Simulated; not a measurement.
# The crystal structure of TiO₂

TiO₂ (space group Pbcn, No. 60), a = 4.545 Å, b = 5.514 Å and c = 4.894 Å. The picture shows the structure after relaxing cell and atoms with r²SCAN.

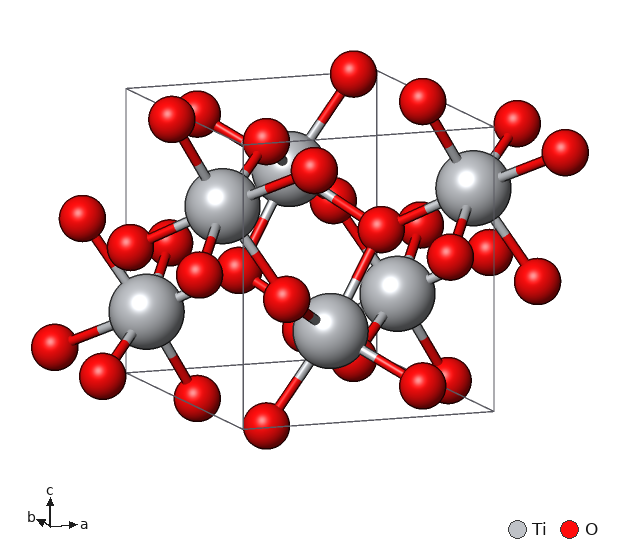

The frame is the conventional cell. Atoms beyond the cell are drawn where they complete the neighbours of those inside.

## Questions

1. How many O atoms surround each Ti, and how far away?
2. And seen from O: to which atoms is it bound?
3. Which formula do these two numbers give?

## Answers

1. Six O, four at 1.87–1.95 Å and two at 2.10 Å.
2. To three Ti.
3. Each Ti has 6 bonds to O and each O has 3 to Ti, so there are 6/3 = 2 O for each Ti: TiO₂.

This is not the usual form of TiO₂, which has the space group P4₂/mnm.

The run (cell relaxation, r2SCAN, TiO2, 12 atoms, k-mesh 6×5×6, cutoff 500 eV) took 59 s on 4 threads of Arm Neoverse V2, shared host.
